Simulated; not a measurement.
# Geometry relaxation, with input and output: Al31C3N30 (charge −1) (part 1 of 4)

The run: geometry relaxation of Al31C3N30 (defect cell, 64 atoms in the cell, total charge −1). Method and program: DFT PBE, scalar-relativistic, plane waves, PAW, no spin polarisation.

The structure derives from an entry of the Crystallography Open Database.

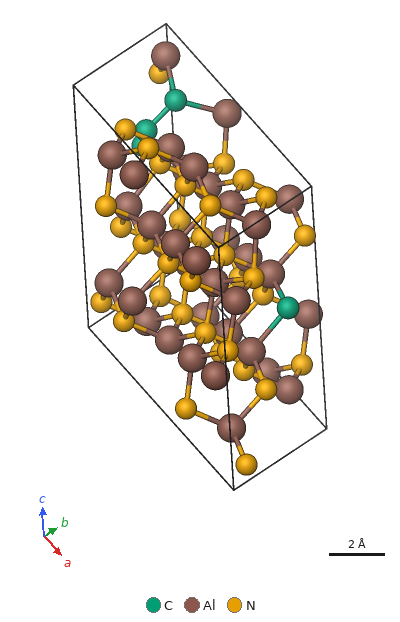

**Figure 1.** The input geometry (ball-and-stick view of the cell of the calculation, seen slightly off an axis).

**Input**
```yaml
crystal:
  lattice:
    - [-6.2604911358, -5.4217443637, -5.0179604228]
    - [6.2604911358, 5.4217443637, -5.0179604228]
    - [6.2604911358, -5.4217443637, 5.0179604228]
  atoms:
    - { symbol: C, position: [0.076852699, 0.616573396, 0.7079084304] }
    - { symbol: Al, position: [0.8365812812, 0.4982425125, 0.336160319] }
    - { symbol: Al, position: [0.0752840755, 0.868872346, 0.9510355476] }
    - { symbol: Al, position: [0.8360535767, 0.7486964968, 0.5915893922] }
    - { symbol: Al, position: [0.0831958524, 0.1252958675, 0.2082751133] }
    - { symbol: Al, position: [0.5850276115, 0.6242944612, 0.2118105131] }
    - { symbol: Al, position: [0.8297198444, 0.0018341086, 0.8320370452] }
    - { symbol: Al, position: [0.329539154, 0.502285572, 0.835827615] }
    - { symbol: Al, position: [0.0787569484, 0.3759153472, 0.4584682207] }
    - { symbol: Al, position: [0.5849109893, 0.8758374964, 0.4592689278] }
    - { symbol: Al, position: [0.8323835853, 0.2516733323, 0.0802428066] }
    - { symbol: Al, position: [0.3324078209, 0.7460500803, 0.0797266663] }
    - { symbol: Al, position: [0.5883638485, 0.1312946607, 0.7069729173] }
    - { symbol: Al, position: [0.3354670105, 0.0023072251, 0.3335824525] }
    - { symbol: Al, position: [0.5857209411, 0.3774731217, 0.9586300972] }
    - { symbol: Al, position: [0.335277934, 0.2514507295, 0.5839762686] }
    - { symbol: Al, position: [0.4133944684, -0.0053964415, 0.9086062316] }
    - { symbol: Al, position: [0.1727170322, 0.8741761528, 0.5473490724] }
    - { symbol: Al, position: [0.4161785157, 0.248314381, 0.1649075104] }
    - { symbol: Al, position: [0.1668674563, 0.1241154651, 0.7919434777] }
    - { symbol: Al, position: [0.4158042764, 0.5005080059, 0.418244236] }
    - { symbol: Al, position: [0.9181595762, -0.0010803878, 0.4177160072] }
    - { symbol: Al, position: [0.16622729, 0.3737686444, 0.0422983394] }
    - { symbol: Al, position: [0.6668302964, 0.8762646623, 0.042216734] }
    - { symbol: Al, position: [0.4094961301, 0.7510950183, 0.6679052367] }
    - { symbol: Al, position: [0.9234214094, 0.2551190516, 0.6660479581] }
    - { symbol: Al, position: [0.1676456283, 0.6269024111, 0.2926445609] }
    - { symbol: Al, position: [0.6657436983, 0.1235280443, 0.2892828329] }
    - { symbol: Al, position: [0.9266030138, 0.5107835336, 0.9158254619] }
    - { symbol: Al, position: [0.6772649882, 0.3855947102, 0.5422183235] }
    - { symbol: Al, position: [0.917981255, 0.75150123, 0.1687642045] }
    - { symbol: Al, position: [0.6624042714, 0.6253063125, 0.7923155247] }
    - { symbol: "N", position: [0.4038802163, 0.9438242664, 0.7075907782] }
    - { symbol: "N", position: [0.1445701191, 0.8117065913, 0.3351240768] }
    - { symbol: "N", position: [0.3942907771, 0.1835253099, 0.9574738434] }
    - { symbol: "N", position: [0.144315902, 0.0580128068, 0.5835886486] }
    - { symbol: "N", position: [0.3921457216, 0.4329808622, 0.2096084434] }
    - { symbol: "N", position: [0.8927621067, 0.9348632212, 0.2086789274] }
    - { symbol: "N", position: [0.1438380514, 0.3093848786, 0.8349539125] }
    - { symbol: "N", position: [0.6367950139, 0.8086823986, 0.8315160927] }
    - { symbol: "N", position: [0.3921334343, 0.68521148, 0.461231087] }
    - { symbol: "N", position: [0.8913128016, 0.18203236, 0.4560696968] }
    - { symbol: "N", position: [0.1445820223, 0.5596599483, 0.0849447755] }
    - { symbol: "N", position: [0.6415476988, 0.0601763646, 0.0811621491] }
    - { symbol: "N", position: [0.918990903, 0.4564474795, 0.7054575158] }
    - { symbol: "N", position: [0.6425544636, 0.308079009, 0.3316032905] }
    - { symbol: "N", position: [0.8872389801, 0.6838400592, 0.9585196174] }
    - { symbol: "N", position: [0.6395492549, 0.5594082529, 0.5857156635] }
    - { symbol: C, position: [0.1963934875, 0.7737142916, 0.8727840802] }
    - { symbol: C, position: [1.001706516, 0.6776946245, 0.5811650851] }
    - { symbol: "N", position: [0.224621665, 0.0563361358, 0.1632750439] }
    - { symbol: "N", position: [0.9727813831, 0.9385825147, 0.7934572488] }
    - { symbol: "N", position: [0.224375868, 0.3111342105, 0.4189514648] }
    - { symbol: "N", position: [0.7290988236, 0.8078133985, 0.4205434652] }
    - { symbol: "N", position: [0.9745751187, 0.1842813041, 0.0417659064] }
    - { symbol: "N", position: [0.4794483997, 0.6846259178, 0.0449386849] }
    - { symbol: "N", position: [0.2042562257, 0.5618516488, 0.6725573309] }
    - { symbol: "N", position: [0.7302186894, 0.0663179153, 0.6650687514] }
    - { symbol: "N", position: [0.9762476447, 0.4340100177, 0.2896810554] }
    - { symbol: "N", position: [0.4739626329, 0.9320067593, 0.2876165795] }
    - { symbol: "N", position: [0.7321052938, 0.3171084351, 0.9139201066] }
    - { symbol: "N", position: [0.4837494137, 0.1923811143, 0.5416296476] }
    - { symbol: "N", position: [0.7296707316, 0.5605143962, 0.1719018344] }
    - { symbol: "N", position: [0.4713502364, 0.435640018, 0.791951562] }
  host:
    lattice:
      - [3.1302455679, 0.0, 0.0]
      - [-1.5651227839, 2.7108721819, 0.0]
      - [0.0, 0.0, 5.0179604228]
    atoms:
      - { symbol: Al, position: [0.3333333333, 0.6666666667, -0.0007713538] }
      - { symbol: Al, position: [0.6666666667, 0.3333333333, 0.4992286462] }
      - { symbol: "N", position: [0.3333333333, 0.6666666667, 0.3807713538] }
      - { symbol: "N", position: [0.6666666667, 0.3333333333, 0.8807713538] }
total_charge: -1
basis:
  ecutwfc: 420
  xc_grid: 2
kpoints:
  mp_grid: { grid: [2, 2, 2], shift: [0.5, 0.5, 0.5] }
hamiltonian:
  xc: pbe
scf:
  occupations: { method: gaussian, width: 0.01 }
output:
  forces: true
  stress: false
  eigenvalues: true
  charged_corrections:
    defect_position: [0.08371901, 0.62538568, 0.70833333]
    epsilon: [[8.2943, 0.0, 0.0], [0.0, 8.2943, 0.0], [0.0, 0.0, 9.8378]]
relax:
  adjacent_minimum: "off"
  f_tol: 0.025
  max_steps: 60
```

Machine: 8 threads of Arm Neoverse N1, 98 GiB of memory available, shared host.

Launch command:
```bash
dft run input.yaml --threads 8 --pin off --max-ram 22528MiB --backend cpu --events-out ev --progress --plain --runs-dir out
```

**Log**
```
Engine: dft, aarch64-unknown-linux-gnu
Pseudopotentials: kind: paw
Pseudopotential: C, paw, valence charge 4, recommended cutoff 420 eV (normal), C.paw
Pseudopotential: Al, paw, valence charge 3, recommended cutoff 420 eV (normal), Al.paw
Pseudopotential: N, paw, valence charge 5, recommended cutoff 420 eV (normal), N.paw
Functional definition: PBE
  parameter kappa = 0.804
  parameter beta = 0.06672455060314922
  exchange = pbe_x(kappa = kappa, mu = beta*pi^2/3)
  correlation = pbe_c(beta = beta)
Crystal: 64 atoms, lattice volume = 681.294 Å³
Basis set: ecut = 420 eV, 13335 PW (Γ), exchange–correlation on 144×144×144 points (8 copies of the dense FFT grid, shifted against one another)
Bands: 192, of which v1, the nominal top of the filled ones, is band 128 counted from 1 (127 counted from 0)
Symmetry: 1 space group operations
Space group: P1 (ITA 1), of the structure as read, at distance tolerance 8.8e-5 Å
k-points: 4 of 8 (time reversal used)
Non-local potential: C, projectors of the file, l = 0: 2, l = 1: 2, l = 2: 1
Non-local potential: Al, projectors of the file, l = 0: 2, l = 1: 2, l = 2: 1
Non-local potential: N, projectors of the file, l = 0: 2, l = 1: 2, l = 2: 1
PAW form: soft (Blöchl's): semilocal exchange-correlation on the pseudo side does not see the compensation charge
PAW one-centre angular grid: C, 110 points (default); XC on 64 Gauss nodes
PAW one-centre angular grid: Al, 110 points (default); XC on 64 Gauss nodes
PAW one-centre angular grid: N, 110 points (default); XC on 64 Gauss nodes
Initial density: superposition of atomic densities (neutral atoms scaled as one to the charged cell's electrons: chi_scale 0, normalization atom), corrected by the library's trained network
Initial wavefunctions: pseudopotential atomic-orbital guess
Functional: x = pbe(κ = 0.804, μ = 0.2195149727645171), c = pbe(β = 0.06672455060314922)
SCF iter   1: F=—  HF=-29003.544767 eV  |F-HF|=—  |Δ(HF+E_count)|=         —  Δρ=7.05e-3  dr2=6.28e-1  ethr=1.77e-3  ⟨swp⟩=6.0  Hψ=3342  notcnv=0  defer=143
preconditioner: auto → Resta (q_TF=auto, 2.318 Å⁻¹)  ε∞=4.2  [insulator: Δε(μ)=3.025 eV  Ē_g=12.810 eV  σ=0.010 eV  W_gap=1.00  n_scr=148 (ndim 8)  ℏωp=22.8 eV  f_vac=0.000  D(μ)=0.00/eV (n_scr^D=0)  ε∞_Penn≈4.2]
SCF iter   2: F=—  HF=-29003.388543 eV  |F-HF|=—  |Δ(HF+E_count)|=   1.56e-1  Δρ=2.61e-3  dr2=7.02e-2  ethr=2.45e-4  ⟨swp⟩=3.0  Hψ=1298  notcnv=0  defer=239
SCF iter   3: F=—  HF=-29003.372302 eV  |F-HF|=—  |Δ(HF+E_count)|=   1.62e-2  Δρ=1.23e-3  dr2=1.66e-2  ethr=2.74e-5  ⟨swp⟩=2.0  Hψ=934  notcnv=0  defer=239
SCF iter   4: F=—  HF=-29003.367521 eV  |F-HF|=—  |Δ(HF+E_count)|=   4.78e-3  Δρ=3.02e-4  dr2=6.32e-4  ethr=6.47e-6  ⟨swp⟩=3.0  Hψ=943  notcnv=0  defer=239
SCF iter   5: F=—  HF=-29003.367142 eV  |F-HF|=—  |Δ(HF+E_count)|=   3.79e-4  Δρ=1.54e-4  dr2=1.54e-4  ethr=2.47e-7  ⟨swp⟩=2.0  Hψ=1396  notcnv=0  defer=239
SCF iter   6: F=-29003.367123 eV  HF=-29003.367124 eV  |F-HF|=1.44e-6  |Δ(HF+E_count)|=   1.77e-5  Δρ=3.55e-5  dr2=7.96e-6  ethr=6.10e-9  ⟨swp⟩=15.0  Hψ=5327  notcnv=0
SCF 1 converged in 6 iterations: F = -29003.367123 eV  dr2 = 7.96e-6
  greatest PAW one-centre occupation: 0.790 electrons in one spin orbital (limit 2), on the N atom at site 32 (counted from 0), in its partial waves of l = 0
relax step   1: F+E_penalty+E_count = -29003.36712294 eV  Δ(F+E_penalty+E_count) = +0.000e0 eV  max|allowed force component| = 2.326e0 eV/Å  Δτ_max = 0.0000 Å  (6 SCF iters, dr2 threshold 1.56e-5 eV, accepted)
Initial density: handed on by an earlier stage of this run
Initial wavefunctions: those handed on with the density
iter 1 solved again at ethr=1.16e-4 eV; its pass at ethr=3.10e-3 eV (dr2=2.98e-1 eV) is discarded
SCF iter   1: F=—  HF=-29003.920010 eV  |F-HF|=—  |Δ(HF+E_count)|=         —  Δρ=5.99e-3  dr2=3.03e-1  ethr=1.16e-4  ⟨swp⟩=1.8  Hψ=2331  notcnv=0  defer=238
preconditioner: auto → Resta (q_TF=auto, 2.318 Å⁻¹)  ε∞=4.1  [insulator: Δε(μ)=3.305 eV  Ē_g=12.848 eV  σ=0.010 eV  W_gap=1.00  n_scr=148 (ndim 8)  ℏωp=22.8 eV  f_vac=0.000  D(μ)=0.00/eV (n_scr^D=0)  ε∞_Penn≈4.1]
SCF iter   2: F=—  HF=-29003.845793 eV  |F-HF|=—  |Δ(HF+E_count)|=   7.42e-2  Δρ=2.65e-3  dr2=4.91e-2  ethr=1.16e-4  ⟨swp⟩=2.8  Hψ=1069  notcnv=0  defer=238
SCF iter   3: F=—  HF=-29003.833336 eV  |F-HF|=—  |Δ(HF+E_count)|=   1.25e-2  Δρ=8.79e-4  dr2=5.28e-3  ethr=1.92e-5  ⟨swp⟩=2.2  Hψ=1122  notcnv=0  defer=238
SCF iter   4: F=—  HF=-29003.832438 eV  |F-HF|=—  |Δ(HF+E_count)|=   8.97e-4  Δρ=2.95e-4  dr2=5.75e-4  ethr=2.06e-6  ⟨swp⟩=2.0  Hψ=1117  notcnv=0  defer=238
SCF iter   5: F=-29003.832369 eV  HF=-29003.832383 eV  |F-HF|=1.49e-5  |Δ(HF+E_count)|=   5.51e-5  Δρ=9.34e-5  dr2=6.28e-5  ethr=3.91e-8  ⟨swp⟩=15.0  Hψ=4743  notcnv=0
SCF 2 converged in 5 iterations: F = -29003.832369 eV  dr2 = 6.28e-5
[... from here on the iterations of each SCF are left out, up to the last one ...]
relax step   2: F+E_penalty+E_count = -29003.83236850 eV  Δ(F+E_penalty+E_count) = -4.652e-1 eV  max|allowed force component| = 6.995e-1 eV/Å  Δτ_max = 0.1008 Å  (5 SCF iters, dr2 threshold 1.00e-4 eV, accepted)
preconditioner: auto → Resta (q_TF=auto, 2.318 Å⁻¹)  ε∞=4.1  [insulator: Δε(μ)=3.433 eV  Ē_g=12.836 eV  σ=0.010 eV  W_gap=1.00  n_scr=148 (ndim 8)  ℏωp=22.8 eV  f_vac=0.000  D(μ)=0.00/eV (n_scr^D=0)  ε∞_Penn≈4.1]
SCF 3 converged in 5 iterations: F = -29003.894708 eV  dr2 = 5.89e-6
relax step   3: F+E_penalty+E_count = -29003.89470807 eV  Δ(F+E_penalty+E_count) = -6.234e-2 eV  max|allowed force component| = 2.478e-1 eV/Å  Δτ_max = 0.0281 Å  (5 SCF iters, dr2 threshold 3.06e-5 eV, accepted)
preconditioner: auto → Resta (q_TF=auto, 2.318 Å⁻¹)  ε∞=4.1  [insulator: Δε(μ)=3.321 eV  Ē_g=12.834 eV  σ=0.010 eV  W_gap=1.00  n_scr=148 (ndim 8)  ℏωp=22.8 eV  f_vac=0.000  D(μ)=0.00/eV (n_scr^D=0)  ε∞_Penn≈4.1]
SCF 4 converged in 6 iterations: F = -29003.915504 eV  dr2 = 7.80e-8
relax step   4: F+E_penalty+E_count = -29003.91550401 eV  Δ(F+E_penalty+E_count) = -2.080e-2 eV  max|allowed force component| = 2.998e-1 eV/Å  Δτ_max = 0.0702 Å  (6 SCF iters, dr2 threshold 5.55e-6 eV, accepted)
preconditioner: auto → Resta (q_TF=auto, 2.318 Å⁻¹)  ε∞=4.1  [insulator: Δε(μ)=3.219 eV  Ē_g=12.833 eV  σ=0.010 eV  W_gap=1.00  n_scr=148 (ndim 8)  ℏωp=22.8 eV  f_vac=0.000  D(μ)=0.00/eV (n_scr^D=0)  ε∞_Penn≈4.1]
SCF 5 converged in 6 iterations: F = -29003.948515 eV  dr2 = 5.00e-8
relax step   5: F+E_penalty+E_count = -29003.94851528 eV  Δ(F+E_penalty+E_count) = -3.301e-2 eV  max|allowed force component| = 2.847e-1 eV/Å  Δτ_max = 0.0528 Å  (6 SCF iters, dr2 threshold 1.13e-5 eV, accepted)
preconditioner: auto → Resta (q_TF=auto, 2.318 Å⁻¹)  ε∞=4.1  [insulator: Δε(μ)=2.856 eV  Ē_g=12.848 eV  σ=0.010 eV  W_gap=1.00  n_scr=148 (ndim 8)  ℏωp=22.8 eV  f_vac=0.000  D(μ)=0.00/eV (n_scr^D=0)  ε∞_Penn≈4.1]
SCF 6 converged in 6 iterations: F = -29004.081909 eV  dr2 = 6.50e-7
relax step   6: F+E_penalty+E_count = -29004.08190913 eV  Δ(F+E_penalty+E_count) = -1.334e-1 eV  max|allowed force component| = 7.779e-1 eV/Å  Δτ_max = 0.1708 Å  (6 SCF iters, dr2 threshold 7.31e-5 eV, accepted)
preconditioner: auto → Resta (q_TF=auto, 2.318 Å⁻¹)  ε∞=4.1  [insulator: Δε(μ)=2.750 eV  Ē_g=12.862 eV  σ=0.010 eV  W_gap=1.00  n_scr=148 (ndim 8)  ℏωp=22.8 eV  f_vac=0.000  D(μ)=0.00/eV (n_scr^D=0)  ε∞_Penn≈4.1]
SCF 7 converged in 6 iterations: F = -29004.181001 eV  dr2 = 9.43e-6
relax step   7: F+E_penalty+E_count = -29004.18100095 eV  Δ(F+E_penalty+E_count) = -9.909e-2 eV  max|allowed force component| = 1.067e0 eV/Å  Δτ_max = 0.1936 Å  (6 SCF iters, dr2 threshold 1.00e-4 eV, accepted)
preconditioner: auto → Resta (q_TF=auto, 2.318 Å⁻¹)  ε∞=4.1  [insulator: Δε(μ)=2.548 eV  Ē_g=12.899 eV  σ=0.010 eV  W_gap=1.00  n_scr=148 (ndim 8)  ℏωp=22.8 eV  f_vac=0.000  D(μ)=0.00/eV (n_scr^D=0)  ε∞_Penn≈4.1]
SCF 8 converged in 6 iterations: F = -29004.018693 eV  dr2 = 2.11e-5
relax step   8: F+E_penalty+E_count = -29004.01869341 eV  Δ(F+E_penalty+E_count) = +1.623e-1 eV  max|allowed force component| = 2.305e0 eV/Å  Δτ_max = 0.1957 Å  (6 SCF iters, dr2 threshold 1.00e-4 eV, rejected (line search))
preconditioner: auto → Resta (q_TF=auto, 2.318 Å⁻¹)  ε∞=4.1  [insulator: Δε(μ)=2.838 eV  Ē_g=12.856 eV  σ=0.010 eV  W_gap=1.00  n_scr=148 (ndim 8)  ℏωp=22.8 eV  f_vac=0.000  D(μ)=0.00/eV (n_scr^D=0)  ε∞_Penn≈4.1]
SCF 9 converged in 9 iterations: F = -29004.453401 eV  dr2 = 1.37e-8
relax step   9: F+E_penalty+E_count = -29004.45340123 eV  Δ(F+E_penalty+E_count) = -2.724e-1 eV  max|allowed force component| = 7.556e-1 eV/Å  Δτ_max = 0.0951 Å  (9 SCF iters, accepted)
preconditioner: auto → Resta (q_TF=auto, 2.318 Å⁻¹)  ε∞=4.1  [insulator: Δε(μ)=2.668 eV  Ē_g=12.860 eV  σ=0.010 eV  W_gap=1.00  n_scr=148 (ndim 8)  ℏωp=22.8 eV  f_vac=0.000  D(μ)=0.00/eV (n_scr^D=0)  ε∞_Penn≈4.1]
SCF 10 converged in 4 iterations: F = -29004.472773 eV  dr2 = 3.23e-5
relax step  10: F+E_penalty+E_count = -29004.47277284 eV  Δ(F+E_penalty+E_count) = -1.937e-2 eV  max|allowed force component| = 8.743e-2 eV/Å  Δτ_max = 0.0256 Å  (4 SCF iters, dr2 threshold 1.00e-4 eV, accepted)
preconditioner: auto → Resta (q_TF=auto, 2.318 Å⁻¹)  ε∞=4.1  [insulator: Δε(μ)=2.692 eV  Ē_g=12.862 eV  σ=0.010 eV  W_gap=1.00  n_scr=148 (ndim 8)  ℏωp=22.8 eV  f_vac=0.000  D(μ)=0.00/eV (n_scr^D=0)  ε∞_Penn≈4.1]
SCF 11 converged in 6 iterations: F = -29004.474079 eV  dr2 = 3.73e-8
relax step  11: F+E_penalty+E_count = -29004.47407928 eV  Δ(F+E_penalty+E_count) = -1.306e-3 eV  max|allowed force component| = 3.082e-2 eV/Å  Δτ_max = 0.0059 Å  (6 SCF iters, accepted)
preconditioner: auto → Resta (q_TF=auto, 2.318 Å⁻¹)  ε∞=4.1  [insulator: Δε(μ)=2.683 eV  Ē_g=12.861 eV  σ=0.010 eV  W_gap=1.00  n_scr=148 (ndim 8)  ℏωp=22.8 eV  f_vac=0.000  D(μ)=0.00/eV (n_scr^D=0)  ε∞_Penn≈4.1]
SCF 12 converged in 5 iterations: F = -29004.474393 eV  dr2 = 6.14e-8
relax step  12: F+E_penalty+E_count = -29004.47439303 eV  Δ(F+E_penalty+E_count) = -3.138e-4 eV  max|allowed force component| = 2.685e-2 eV/Å  Δτ_max = 0.0036 Å  (5 SCF iters, accepted)
SCF iter   1: F=—  HF=-29004.474876 eV  |F-HF|=—  |Δ(HF+E_count)|=         —  Δρ=9.98e-5  dr2=6.56e-5  ethr=1.69e-7  ⟨swp⟩=3.0  Hψ=1456  notcnv=0  defer=238
preconditioner: auto → Resta (q_TF=auto, 2.318 Å⁻¹)  ε∞=4.1  [insulator: Δε(μ)=2.685 eV  Ē_g=12.861 eV  σ=0.010 eV  W_gap=1.00  n_scr=148 (ndim 8)  ℏωp=22.8 eV  f_vac=0.000  D(μ)=0.00/eV (n_scr^D=0)  ε∞_Penn≈4.1]
SCF iter   2: F=—  HF=-29004.474459 eV  |F-HF|=—  |Δ(HF+E_count)|=   4.17e-4  Δρ=4.73e-5  dr2=1.10e-5  ethr=2.56e-8  ⟨swp⟩=2.0  Hψ=1396  notcnv=0  defer=238
SCF iter   3: F=—  HF=-29004.474457 eV  |F-HF|=—  |Δ(HF+E_count)|=   2.21e-6  Δρ=1.46e-5  dr2=1.20e-6  ethr=4.29e-9  ⟨swp⟩=2.0  Hψ=1042  notcnv=0  defer=238
SCF iter   4: F=-29004.474457 eV  HF=-29004.474457 eV  |F-HF|=2.32e-8  |Δ(HF+E_count)|=   1.66e-7  Δρ=3.84e-6  dr2=8.08e-8  ethr=3.91e-11  ⟨swp⟩=8.0  Hψ=3921  notcnv=0
SCF 13 converged in 4 iterations: F = -29004.474457 eV  dr2 = 8.08e-8
relax step  13: F+E_penalty+E_count = -29004.47445666 eV  Δ(F+E_penalty+E_count) = -6.363e-5 eV  max|allowed force component| = 3.574e-3 eV/Å  Δτ_max = 0.0017 Å  (4 SCF iters, accepted)
```

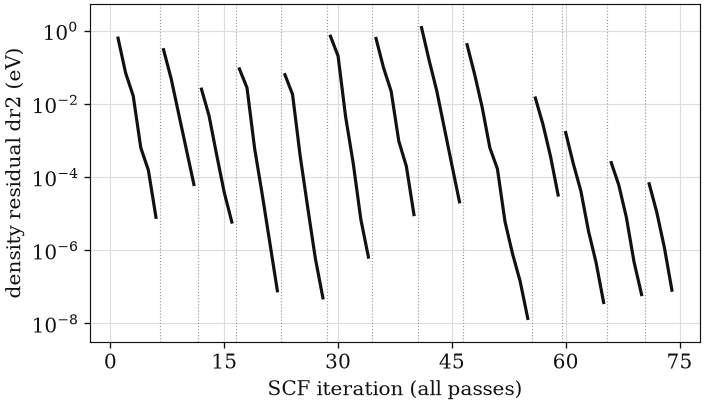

**Figure 2.** Convergence of the self-consistent field: density residual dr2 against the SCF iteration. The dotted lines part the SCF passes of the relaxation: geometry steps, rejected trials and re-solves on a re-selected basis. The 13 passes take 4 to 9 iterations each, 74 in all.

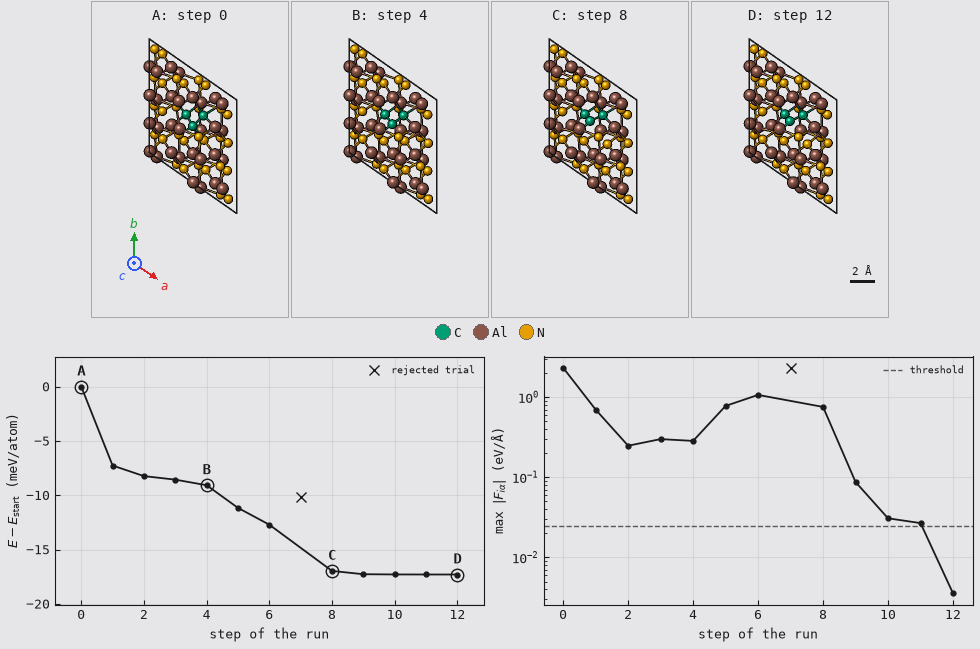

**Figure 3.** Frames of the relaxation (ball-and-stick view of the cell of the calculation (origin shifted), along the c axis) above the curves, on which the letters mark them (the first geometry is step 0 here and step 1 in the log).

Cost: the PBE relaxation behind this (64 atoms in its input) took 5.5 min of wall time on 8 threads of Arm Neoverse N1. The machine was shared with other jobs. The program was a development build.
